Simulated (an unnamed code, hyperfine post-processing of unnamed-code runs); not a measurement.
# LiGdO2: isotropic lines and sites in a paramagnetic 7Li spectrum

Calculated values: DFT, PBEsol+U, plane-wave PAW, default files (PAW set soft_2), collinear spin, scalar-relativistic (unnamed code), contact and point-dipole shifts scaled to 320 K with Θ = 0 K (a pure Curie law); spin-only moments, above the ordering temperature.

```xyz
16
Lattice="11.3534 0.0000 0.0000 0.0000 3.4262 0.0000 0.0000 0.0000 5.3024" Properties=species:S:1:pos:R:3 pbc="T T T"
Gd    1.5934    0.8566    5.0633
Gd    9.7600    2.5697    0.2391
Gd    4.0833    2.5697    2.4121
Gd    7.2701    0.8566    2.8903
O     3.3757    0.8566    3.7033
O     7.9777    2.5697    1.5990
O     2.3010    2.5697    1.0522
O     9.0524    0.8566    4.2502
O     5.9829    2.5697    3.9406
O     0.3062    2.5697    4.0129
O     5.3705    0.8566    1.3617
O    11.0472    0.8566    1.2894
Li   10.6120    0.8566    3.1631
Li    6.4180    2.5697    0.5119
Li    4.9354    0.8566    4.7905
Li    0.7413    2.5697    2.1393
```

7Li MAS at 7.05 T (116.7 MHz), 40 kHz, 320 K; contact and dipolar shift alone, no orbital or quadrupolar part; lines under 1.5 % of the strongest are left out. NMR lines, with heights relative to the strongest:

```tsv
position (ppm)	intensity
-3169.2	4.6
-2826.3	13
-2483.5	31
-2140.6	55
-1797.7	72
-1454.9	57
-1112.0	69
-769.2	91
-426.3	100
-83.4	85
259.4	57
602.3	57
945.2	52
1288.0	42
1630.9	43
1973.7	55
2316.6	45
2659.5	29
3002.3	14
3345.2	5.5
3688.0	1.9
```

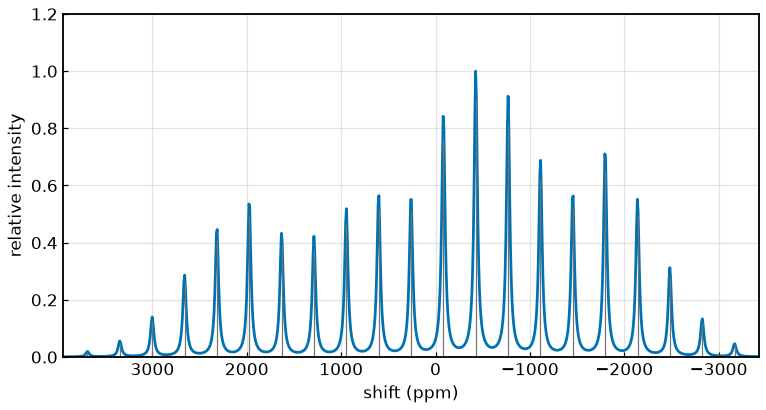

The NMR spectrum, broadened with Lorentzians of width 43 ppm; bars mark the lines.

**Question.** Which lines are isotropic ones rather than spinning sidebands, and which Li atoms give them?

Sidebands are spaced by 343 ppm (the spinning rate over the resonance of 116.7 MHz). An isotropic line need not be the tallest: it is the area-weighted centre of its own family of sidebands, and the one that stays put when the rate is changed. Isotropic shifts: -83 ppm for atom 13 and the 3 atoms equivalent to it (9 Gd through links of 82 to 174° (12)), reduced anisotropy 3143 ppm.

Cost of the run (unnamed code, SCF and fields at the nuclei, PBEsol+U, spin-polarised, LiGdO2, 16 atoms, k-mesh 2×7×4, cutoff 420 eV): 38 s of wall time on 4 threads of Arm Neoverse V1, shared host.

[Logs are printed without paths, hosts, clocks, repeated set-up lines and the standing remarks that a program may print on its own settings, such as how far it seeks lower states.]

[Hosts, paths, dates, database ids (printed as entryN), source tags and the programs' standing remarks are cut or masked in the printed files.]
